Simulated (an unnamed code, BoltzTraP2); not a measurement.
## AlN: band edges, effective masses and transport

How do electrons and holes move in AlN? Find the band edges, their curvature and the transport coefficients against doping.

Main program and level: unnamed code; DFT LDA, scalar-relativistic, plane waves, PAW.

The database entry behind the starting cell differs from later determinations by our own check (inner coordinate u about 0.002 short), so it need not match the best structure at ambient conditions.

### Step 1. The starting structure

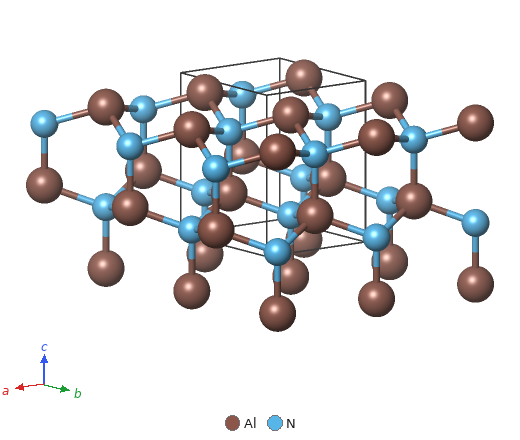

Start, viewed from a free direction; aluminium brown, nitrogen blue. 3×3×1 cells are drawn. Some periodic images of atoms are drawn too.

Structure file:

```cif
data_structure
_symmetry_space_group_name_H-M 'P6_3mc'
_symmetry_Int_Tables_number 186
_cell_length_a 3.1130
_cell_length_b 3.1130
_cell_length_c 4.9810
_cell_angle_alpha 90.000
_cell_angle_beta 90.000
_cell_angle_gamma 120.000
_cell_volume 41.80
loop_
_atom_site_label
_atom_site_type_symbol
_atom_site_symmetry_multiplicity
_atom_site_Wyckoff_symbol
_atom_site_fract_x
_atom_site_fract_y
_atom_site_fract_z
_atom_site_occupancy
Al1 Al 2 b 0.33333 0.66667 0.00000 1
N1 N 2 b 0.33333 0.66667 0.38000 1
```

### Step 2. A first look on a coarse mesh

A cheap first run: it tells metal from semiconductor and sets the mesh and the occupations of what follows.

File input.yaml:

```yaml
crystal:
  lattice:
    - [3.113, 0.0, 0.0]
    - [-1.5565, 2.695937, 0.0]
    - [0.0, 0.0, 4.981]
  atoms:
    - { symbol: Al, position: [0.333333, 0.666667, 0.0] }
    - { symbol: Al, position: [0.666667, 0.333333, 0.5] }
    - { symbol: "N", position: [0.333333, 0.666667, 0.38] }
    - { symbol: "N", position: [0.666667, 0.333333, 0.88] }
kpoints:
  mp_grid: { grid: [6, 6, 4] }
hamiltonian:
  xc: lda
scf:
  occupations: { method: gaussian, width: 0.05 }
output:
  forces: true
  stress: true
  eigenvalues: true
```

The run is started by

```bash
> dft run input.yaml --threads 4 --pin off --max-ram 9216MiB --backend cpu --events-out ev --progress --plain --runs-dir out
```

Numbers of over 12 decimals in the logs are rounded to 6 here.

Output:

```text
Warning: the atoms were moved onto the symmetric positions of the space group found under crystal.symmetry.tolerance 1.0e-5 (fractional; no operation is sought that the atoms, as they stand in a round, miss by more than twice it, and no atom is moved by as much as it), and the run uses the moved positions. Before a round's move an operation carried an atom to 3.11e-6 Å from where it should land, the largest such dist [...]
Engine: dft, aarch64-unknown-linux-gnu
Pseudopotentials: kind: paw
Pseudopotential: Al, paw, valence charge 3, recommended cutoff 420 eV (normal), Al.paw
Pseudopotential: N, paw, valence charge 5, recommended cutoff 420 eV (normal), N.paw
Functional definition: SPW92
  exchange = slater_x
  correlation = pw_c
Crystal: 4 atoms, lattice volume = 41.803 Å³
Basis set: ecut = 420 eV, 809 PW (Γ)
Bands: 12, of which v1, the nominal top of the filled ones, is band 8 counted from 1 (7 counted from 0)
Symmetry: 12 space group operations
Space group: P63mc (ITA 186), of the structure as read, at distance tolerance 3.5e-5 Å
k-points: 21 of 144 (time reversal used)
Non-local potential: Al, projectors of the file, l = 0: 2, l = 1: 2, l = 2: 1
Non-local potential: N, projectors of the file, l = 0: 2, l = 1: 2, l = 2: 1
PAW form: soft (Blöchl's): semilocal exchange-correlation on the pseudo side does not see the compensation charge
PAW frozen core: Al, regenerated for the run's functional, and the local potential with it (the file was generated under x = pbe(κ = 0.804, μ = 0.219515), c = pbe(β = 0.066725))
PAW frozen core: N, regenerated for the run's functional, and the local potential with it (the file was generated under x = pbe(κ = 0.804, μ = 0.219515), c = pbe(β = 0.066725))
PAW one-centre angular grid: Al, 110 points (default); XC on 64 Gauss nodes
PAW one-centre angular grid: N, 110 points (default); XC on 64 Gauss nodes
Initial density: superposition of atomic densities (neutral atoms: chi_scale 0, normalization atom), corrected by the library's trained network
Initial wavefunctions: pseudopotential atomic-orbital guess
Functional: x = slater, c = lda
SCF iter   1: F=—  HF=-1779.710098 eV  |F-HF|=—  |Δ(HF+E_count)|=         —  Δρ=9.26e-3  dr2=4.13e-2  ethr=1.77e-3  ⟨swp⟩=5.3  Hψ=1623  notcnv=0
preconditioner: auto → none  [insulator: Δε(μ)=4.162 eV  Ē_g=12.889 eV  σ=0.050 eV  W_gap=1.00  n_scr=2 (ndim 8)  ℏωp=23.0 eV  f_vac=0.000  D(μ)=0.00/eV (n_scr^D=0)  ε∞_Penn≈4.2]
SCF iter   2: F=—  HF=-1779.697909 eV  |F-HF|=—  |Δ(HF+E_count)|=   1.22e-2  Δρ=2.48e-3  dr2=1.37e-3  ethr=2.58e-4  ⟨swp⟩=2.9  Hψ=593  notcnv=0
SCF iter   3: F=—  HF=-1779.697385 eV  |F-HF|=—  |Δ(HF+E_count)|=   5.24e-4  Δρ=8.48e-4  dr2=1.32e-4  ethr=8.54e-6  ⟨swp⟩=1.5  Hψ=292  notcnv=0
SCF iter   4: F=—  HF=-1779.697327 eV  |F-HF|=—  |Δ(HF+E_count)|=   5.78e-5  Δρ=2.49e-5  dr2=1.18e-7  ethr=8.23e-7  ⟨swp⟩=2.0  Hψ=390  notcnv=0
SCF iter   5: F=—  HF=-1779.697328 eV  |F-HF|=—  |Δ(HF+E_count)|=   1.07e-6  Δρ=5.31e-6  dr2=7.06e-9  ethr=7.38e-10  ⟨swp⟩=2.0  Hψ=419  notcnv=0
SCF iter   6: F=-1779.697328 eV  HF=-1779.697328 eV  |F-HF|=2.73e-12  |Δ(HF+E_count)|=   2.02e-9  Δρ=5.66e-7  dr2=6.70e-11  ethr=4.41e-11  ⟨swp⟩=2.3  Hψ=822  notcnv=0
SCF 1 converged in 6 iterations: F = -1779.697328 eV  dr2 = 6.70e-11
  greatest PAW one-centre occupation: 0.780 electrons in one spin orbital (limit 2), on the N atom at site 3 (counted from 0), in its partial waves of l = 0
SCF converged after 6 iterations
Free energy (F): -1779.697328 eV
Harris-Foulkes:  -1779.697328 eV  (|F-HF|=2.73e-12)
Internal energy: -1779.697328 eV  (E = F + TS)
E sigma→0 (E₀):  -1779.697328 eV
Fermi energy:    8.942180 eV
--- Per-component energies (eV) ---
  E_band       = 26.260256
  E_kinetic    = 317.478257
  E_local      = -449.514014  (includes V_loc(G=0)·N_el)
  E_nonlocal   = 114.802108
  E_hartree    = 153.848854
  E_xc         = -201.052392
  E_vxc        = -215.005560  (∫ρ·V_xc dr)
  E_paw        = -1123.868568  (= ΣΔE_a)
  E_vpaw       = -49.198486  (= ΣTr[D̂ρ^β])
  E_aug_tail   = 0.000181  (compensation charges beyond the density's cutoff)
  E_ewald      = -591.663276
  E_core_change = 0.271521  (= ΣΔE_core)
  E_smearing   = -0.000000  (= −TS)
  E_closure    = 0.000000  (closes the sum)
  Σ components = -1779.697328   (vs F -1779.697328, Δ=0.00e0)
--- Forces (eV/Å), atoms counted from 1 ---
  atom   1  Al     0.00000000    -0.00000000    -0.11767724
  atom   2  Al     0.00000000     0.00000000    -0.11767724
  atom   3  N     -0.00000000     0.00000000     0.11767606
  atom   4  N      0.00000000    -0.00000000     0.11767606
  max |Σ_I F_I| component: 2.37e-6 eV/Å
--- Stress (GPa, compression-positive) ---
       -5.213077      -0.000000       0.000000
       -0.000000      -5.213077       0.000000
        0.000000       0.000000      -3.555242
  P = ⅓ Tr σ = -4.6605 GPa (-46.605 kbar)
--- Band table (eV; the first three rows and the last of 21) ---
  k-point 0: bands = [... 4 lower, 5.9901, 6.6447, 6.6447, 6.8229, 11.0615, 13.3787, 17.2997, 17.7988]
  k-point 1: bands = [... 4 lower, 6.0812, 6.0812, 6.5439, 6.5439, 11.9918, 13.5108, 16.9644, 17.7704]
  k-point 2: bands = [... 4 lower, 6.3075, 6.3075, 6.3075, 6.3075, 13.2442, 13.2442, 16.9976, 16.9976]
  k-point 20: bands = [... 4 lower, 2.9628, 2.9628, 6.0375, 6.0375, 14.1285, 14.1285, 14.5696, 14.5696]
```

Elapsed: 0.43 s, on 4 threads of Arm Neoverse V1, shared host; peak memory 0.27 GiB; 1.2 s of CPU time.

Reading the cycles: dr2 is the Hartree energy of the density residual (eV), the measure of convergence; HF is the Harris–Foulkes estimate of the energy, which meets the free energy F at convergence.

A gap read on the k-mesh alone can miss the band edges.

This step gave:

| Item | Value |
| --- | --- |
| free energy | -1779.6973 eV |
| pressure | -4.660 GPa |
| energy per atom | -444.9243 eV |
| volume per atom | 10.45 Å³ |
| VBM k | 0, 0, 0 |
| CBM k | 0, 0, 0 |
| gap on the ground-state mesh | 4.239 eV |
| direct gap on the ground-state mesh | 4.239 eV |

Force by atom:

| atom | x (eV/Å) | y (eV/Å) | z (eV/Å) | size |
| --- | --- | --- | --- | --- |
| Al1 | 0.000 | 0.000 | -0.118 | 0.118 |
| Al2 | 0.000 | 0.000 | -0.118 | 0.118 |
| N3 | 0.000 | 0.000 | 0.118 | 0.118 |
| N4 | 0.000 | 0.000 | 0.118 | 0.118 |

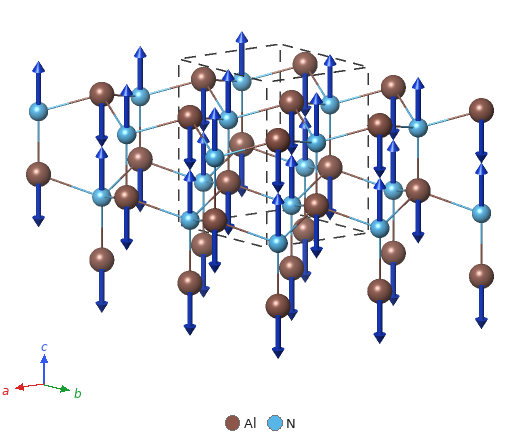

Force as arrows, the longest 0.118 eV/Å. 3×3×1 cells are drawn. Some periodic images of atoms are drawn too.

The cell starts stretched (-4.7 GPa), and the mesh shows a gap of 4.24 eV.

### Step 3. Run at the given cell

The cell keeps its given size, so that the results do not carry the functional's error in volume. The ions relax in it.

input.yaml, the sections that differ from step 2:

```yaml
kpoints:
  mp_grid: { grid: [9, 9, 6] }
scf:
  occupations: { method: gaussian, width: 0.02 }
output:
  forces: true
  stress: true
  eigenvalues: true
  populations: true
relax:
  adjacent_minimum: "off"
  f_tol: 0.001
  max_steps: 60
# crystal, hamiltonian: as in step 2
```

Output:

```text
[...]
Warning: output.stress: scf.convergence.dr2_threshold = 1e-9 eV (the default of a walk held to its f_tol) is looser than the 4e-10 eV advised for a printed stress (1e-10 eV for each atom of the cell: 4). What an SCF threshold leaves in a stress goes as its square root, and in the free energy as the threshold itself, and one threshold admits the most on a small cell: [figures from the program's tests cut] Every solve  [...]
[...]
Crystal: 4 atoms, lattice volume = 41.803 Å³
Basis set: ecut = 420 eV, 809 PW (Γ)
Bands: 12, of which v1, the nominal top of the filled ones, is band 8 counted from 1 (7 counted from 0)
Symmetry: 12 space group operations
[...]
k-points: 48 of 486 (time reversal used)
[...]
SCF iter   1: F=—  HF=-1779.711591 eV  |F-HF|=—  |Δ(HF+E_count)|=         —  Δρ=9.31e-3  dr2=4.17e-2  ethr=1.77e-3  ⟨swp⟩=6.2  Hψ=3962  notcnv=0
[...]
SCF iter   6: F=-1779.698723 eV  HF=-1779.698723 eV  |F-HF|=2.32e-11  |Δ(HF+E_count)|=   2.71e-9  Δρ=6.53e-7  dr2=9.84e-11  ethr=5.70e-11  ⟨swp⟩=2.2  Hψ=1809  notcnv=0
SCF 1 converged in 6 iterations: F = -1779.698723 eV  dr2 = 9.84e-11
[...]
relax step   1: F+E_penalty+E_count = -1779.69872320 eV  Δ(F+E_penalty+E_count) = +0.000e0 eV  max|allowed force component| = 1.166e-1 eV/Å  Δτ_max = 0.0000 Å  (6 SCF iters, dr2 threshold 1.00e-7 eV, accepted)
[...]
iter 1 solved again at ethr=1.45e-7 eV; its pass at ethr=3.10e-3 eV (dr2=2.32e-5 eV) is discarded
[...]
SCF iter   6: F=-1779.699203 eV  HF=-1779.699203 eV  |F-HF|=4.55e-13  |Δ(HF+E_count)|=  7.73e-12  Δρ=2.89e-8  dr2=1.55e-13  ethr=1.00e-12  ⟨swp⟩=1.0  Hψ=1344  notcnv=0
SCF 2 converged in 6 iterations: F = -1779.699203 eV  dr2 = 1.55e-13
relax step   2: F+E_penalty+E_count = -1779.69920328 eV  Δ(F+E_penalty+E_count) = -4.801e-4 eV  max|allowed force component| = 8.636e-2 eV/Å  Δτ_max = 0.0012 Å  (6 SCF iters, dr2 threshold 8.50e-7 eV, accepted)
SCF iter   1: F=—  HF=-1779.699885 eV  |F-HF|=—  |Δ(HF+E_count)|=         —  Δρ=6.93e-4  dr2=1.97e-4  ethr=1.25e-5  ⟨swp⟩=2.5  Hψ=1947  notcnv=0
[...]
SCF iter   6: F=-1779.699797 eV  HF=-1779.699797 eV  |F-HF|=1.59e-12  |Δ(HF+E_count)|=  7.14e-11  Δρ=8.36e-8  dr2=1.52e-12  ethr=1.51e-12  ⟨swp⟩=1.0  Hψ=1632  notcnv=0
SCF 3 converged in 6 iterations: F = -1779.699797 eV  dr2 = 1.52e-12
relax step   3: F+E_penalty+E_count = -1779.69979729 eV  Δ(F+E_penalty+E_count) = -5.940e-4 eV  max|allowed force component| = 1.977e-3 eV/Å  Δτ_max = 0.0034 Å  (6 SCF iters, dr2 threshold 4.66e-7 eV, accepted)
[...]
relax step   4: F+E_penalty+E_count = -1779.69979729 eV  Δ(F+E_penalty+E_count) = -1.592e-12 eV  max|allowed force component| = 1.978e-3 eV/Å  Δτ_max = 0.0000 Å  (6 SCF iters, accepted)
SCF iter   1: F=—  HF=-1779.699798 eV  |F-HF|=—  |Δ(HF+E_count)|=         —  Δρ=1.69e-5  dr2=1.16e-7  ethr=7.20e-9  ⟨swp⟩=2.0  Hψ=1729  notcnv=0
[...]
SCF iter   7: F=-1779.699798 eV  HF=-1779.699798 eV  |F-HF|=0.00e0  |Δ(HF+E_count)|=    0.00e0  Δρ=4.44e-10  dr2=4.03e-17  ethr=1.00e-12  ⟨swp⟩=1.0  Hψ=1344  notcnv=0
SCF 5 converged in 7 iterations: F = -1779.699798 eV  dr2 = 4.03e-17
relax step   5: F+E_penalty+E_count = -1779.69979761 eV  Δ(F+E_penalty+E_count) = -3.198e-7 eV  max|allowed force component| = 2.175e-5 eV/Å  Δτ_max = 0.0001 Å  (7 SCF iters, accepted)
SCF converged after 7 iterations
Free energy (F): -1779.699798 eV
[...]
Internal energy: -1779.699798 eV  (E = F + TS)
E sigma→0 (E₀):  -1779.699798 eV
Fermi energy:    8.957650 eV
[...]
--- Forces (eV/Å), atoms counted from 1 ---
  atom   1  Al     0.00000000    -0.00000000     0.00002097
  atom   2  Al     0.00000000     0.00000000     0.00002097
  atom   3  N     -0.00000000     0.00000000    -0.00002254
  atom   4  N      0.00000000    -0.00000000    -0.00002254
  max |Σ_I F_I| component: 3.14e-6 eV/Å
--- Stress (GPa, compression-positive) ---
       -4.847951       0.000000       0.000000
        0.000000      -4.847951       0.000000
        0.000000       0.000000      -4.372725
  P = ⅓ Tr σ = -4.6895 GPa (-46.895 kbar)
--- Band table (eV; the first three rows and the last of 48) ---
  k-point 0: bands = [... 4 lower, 5.9764, 6.6310, 6.6310, 6.8522, 11.0631, 13.3840, 17.3212, 17.7949]
  k-point 1: bands = [... 4 lower, 6.0183, 6.2543, 6.5844, 6.5844, 11.5458, 13.4571, 17.1440, 17.7652]
  k-point 2: bands = [... 4 lower, 6.1328, 6.1328, 6.4597, 6.4597, 12.4764, 13.5409, 16.8516, 17.8059]
  k-point 47: bands = [... 4 lower, 2.9548, 2.9548, 6.0510, 6.0510, 14.1383, 14.1383, 14.5513, 14.5513]
--- Relaxed structure (5 steps of the walk, 5 accepted, 0 SCFs on fresh bases) ---
  F+E_penalty+E_count = -1779.69979761 eV   max|allowed force component| = 2.175e-5 eV/Å
  atoms:
    - { symbol: Al, position: [0.333333, 0.666667, -0.000933049] }
    - { symbol: Al, position: [0.666667, 0.333333, 0.499067] }
    - { symbol: N, position: [0.333333, 0.666667, 0.380933] }
    - { symbol: N, position: [0.666667, 0.333333, 0.880933] }
--- Löwdin populations: 4 sites ---
  site symbol       q [e]
     0     Al      1.9326
     1     Al      1.9326
     2      N      6.0035
     3      N      6.0035
  spilling = 0.007985 (of n_electrons = 16.000000)
```

Wall time 3.3 s (4 threads); peak memory 0.34 GiB.

The steps of the relaxation:

| step | energy less that of the first step (eV) | largest force component (eV/Å) |
| --- | --- | --- |
| 1 | 0.0000 | 0.1166 |
| 2 | -0.0005 | 0.0864 |
| 3 | -0.0011 | 0.0020 |
| 4 | -0.0011 | 0.0020 |
| 5 | -0.0011 | 0.0000 |

Forces are held to the 12 operations that the run works with; a distortion that breaks them can't arise in this run.

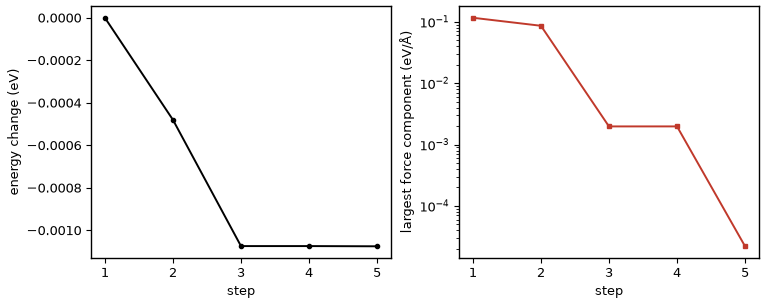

Energy and largest force along the relaxation.

This step gave:

```yaml
free_energy: -1779.6998 eV
pressure: -4.690 GPa
energy_per_atom: -444.9249 eV
gap_on_the_ground_state_mesh: 4.211 eV
direct_gap_on_the_ground_state_mesh: 4.211 eV
```

The relaxation ends 0.3 meV an atom lower, with a largest force component of 2.2e-5 eV/Å.

### Step 4. Band mesh and path

A mesh of 24×24×12 points at fixed density shows where the extrema lie and feeds the interpolation.

File input.yaml:

```yaml
crystal:
  lattice:
    - [3.1129999527, 0.0, 0.0]
    - [-1.5564999763, 2.695937041, 0.0]
    - [0.0, 0.0, 4.981]
  atoms:
    - { symbol: Al, position: [0.3333333333, 0.6666666667, -0.0009330494] }
    - { symbol: Al, position: [0.6666666667, 0.3333333333, 0.4990669506] }
    - { symbol: "N", position: [0.3333333333, 0.6666666667, 0.3809330494] }
    - { symbol: "N", position: [0.6666666667, 0.3333333333, 0.8809330494] }
kpoints:
  mp_grid: { grid: [9, 9, 6] }
  band_path:
    path:
      - [[0.0, 0.0, 0.0], [0.5, 0.0, 0.0], [0.33333333, 0.33333333, 0.0], [0.0, 0.0, 0.0], [0.0, 0.0, 0.5], [0.5, 0.0, 0.5], [0.33333333, 0.33333333, 0.5], [0.0, 0.0, 0.5]]
      - [[0.5, 0.0, 0.5], [0.5, 0.0, 0.0]]
      - [[0.33333333, 0.33333333, 0.5], [0.33333333, 0.33333333, 0.0]]
    npoints: 8
hamiltonian:
  xc: lda
scf:
  occupations: { method: gaussian, width: 0.01 }
  n_extra_bands: 10
output:
  eigenvalues: true
  boltztrap: { nscf_kmesh: [24, 24, 12] }
checkpoint:
  read: start.run
  write: ck
  compress: false
  write_wavefunctions: false
  write_every: 100000
```

Output:

```text
[...]
Crystal: 4 atoms, lattice volume = 41.803 Å³
Basis set: ecut = 420 eV, 809 PW (Γ)
Bands: 18, of which v1, the nominal top of the filled ones, is band 8 counted from 1 (7 counted from 0)
Symmetry: 12 space group operations
[...]
k-points: 48 of 486 (time reversal used)
[...]
SCF iter   1: F=—  HF=-1779.699798 eV  |F-HF|=—  |Δ(HF+E_count)|=         —  Δρ=2.53e-8  dr2=1.82e-13  ethr=6.51e-9  ⟨swp⟩=3.0  Hψ=7484  notcnv=0
eigensolver tolerance schedule: the retry pair's looser diagonalisation over-reported the residual by 5713470.13 of it (diagonalisation noise at an unbounded share of the residual, at the tolerance the schedule requests for it); recorded, not acted on — ethr = c·dr2/N_el stays at c = 1.0e-1
[...]
SCF iter   6: F=-1779.699798 eV  HF=-1779.699798 eV  |F-HF|=4.55e-13  |Δ(HF+E_count)|=    0.00e0  Δρ=3.45e-9  dr2=3.36e-15  ethr=1.00e-12  ⟨swp⟩=1.0  Hψ=1920  notcnv=0
SCF 1 converged in 6 iterations: F = -1779.699798 eV  dr2 = 3.36e-15
[...]
NSCF: frozen V_eff on 75 k-points
[...]
SCF converged after 6 iterations
Free energy (F): -1779.699798 eV
[...]
Internal energy: -1779.699798 eV  (E = F + TS)
E sigma→0 (E₀):  -1779.699798 eV
Fermi energy:    8.957650 eV
[...]
--- Band table (eV; the first three rows and the last of 48) ---
  k-point 0: bands = [... 4 lower, 5.9764, 6.6310, 6.6310, 6.8522, 11.0631, 13.3840, 17.3212, 17.7949, ... 6 higher]
  k-point 1: bands = [... 4 lower, 6.0183, 6.2543, 6.5844, 6.5844, 11.5458, 13.4571, 17.1440, 17.7652, ... 6 higher]
  k-point 2: bands = [... 4 lower, 6.1328, 6.1328, 6.4597, 6.4597, 12.4764, 13.5409, 16.8516, 17.8059, ... 6 higher]
  k-point 47: bands = [... 4 lower, 2.9548, 2.9548, 6.0510, 6.0510, 14.1383, 14.1383, 14.5513, 14.5513, ... 6 higher]
```

Wall time 5.9 s (4 threads); peak memory 0.38 GiB; 22 s of CPU time.

Electronic bands along the path, in eV, zero at the Fermi level of the run; v1 is the highest filled band, c1 the lowest empty one:

| point | v4 | v3 | v2 | v1 | c1 | c2 | c3 | c4 |
| --- | --- | --- | --- | --- | --- | --- | --- | --- |
| Γ | -2.98 | -2.33 | -2.33 | -2.10 | 2.10 | 4.43 | 8.36 | 8.84 |
| M | -5.48 | -4.21 | -3.90 | -2.81 | 3.56 | 3.58 | 5.97 | 8.01 |
| K | -5.92 | -4.58 | -4.51 | -4.51 | 2.81 | 6.10 | 7.42 | 7.42 |
| Γ | -2.98 | -2.33 | -2.33 | -2.10 | 2.10 | 4.43 | 8.36 | 8.84 |
| A | -2.66 | -2.66 | -2.66 | -2.66 | 4.30 | 4.30 | 8.04 | 8.04 |
| L | -3.59 | -3.59 | -3.48 | -3.48 | 3.09 | 3.09 | 6.97 | 6.97 |
| H | -6.00 | -6.00 | -2.91 | -2.91 | 5.18 | 5.18 | 5.59 | 5.59 |
| A | -2.66 | -2.66 | -2.66 | -2.66 | 4.30 | 4.30 | 8.04 | 8.04 |
| jump to L | -3.59 | -3.59 | -3.48 | -3.48 | 3.09 | 3.09 | 6.97 | 6.97 |
| M | -5.48 | -4.21 | -3.90 | -2.81 | 3.56 | 3.58 | 5.97 | 8.01 |
| jump to H | -6.00 | -6.00 | -2.91 | -2.91 | 5.18 | 5.18 | 5.59 | 5.59 |
| K | -5.92 | -4.58 | -4.51 | -4.51 | 2.81 | 6.10 | 7.42 | 7.42 |

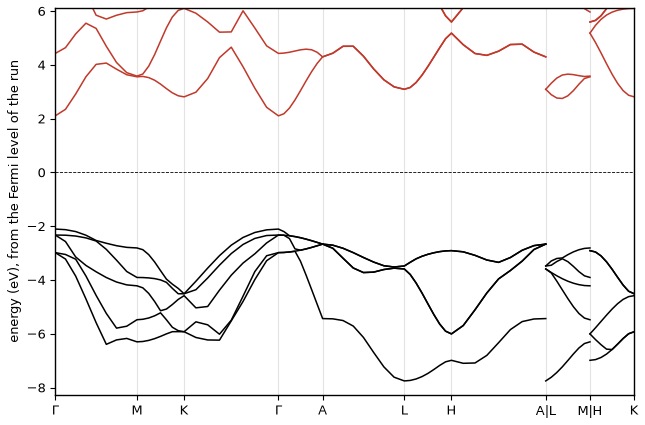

Electronic bands along the path; lines of filled and empty bands in two colours.

On this path the gap is direct, 4.21 eV, with the valence top at Γ and the conduction bottom at Γ.

[end of part 1 of 3]

[Launcher and loader lines and one remark on files are left out of these logs.]

[Logs are printed without paths, hosts, clocks, repeated set-up lines and the standing remarks that a program may print on its own settings, such as how far it seeks lower states.]

[Hosts, paths, dates, database ids (printed as entryN), source tags and the programs' standing remarks are cut or masked in the printed files.]
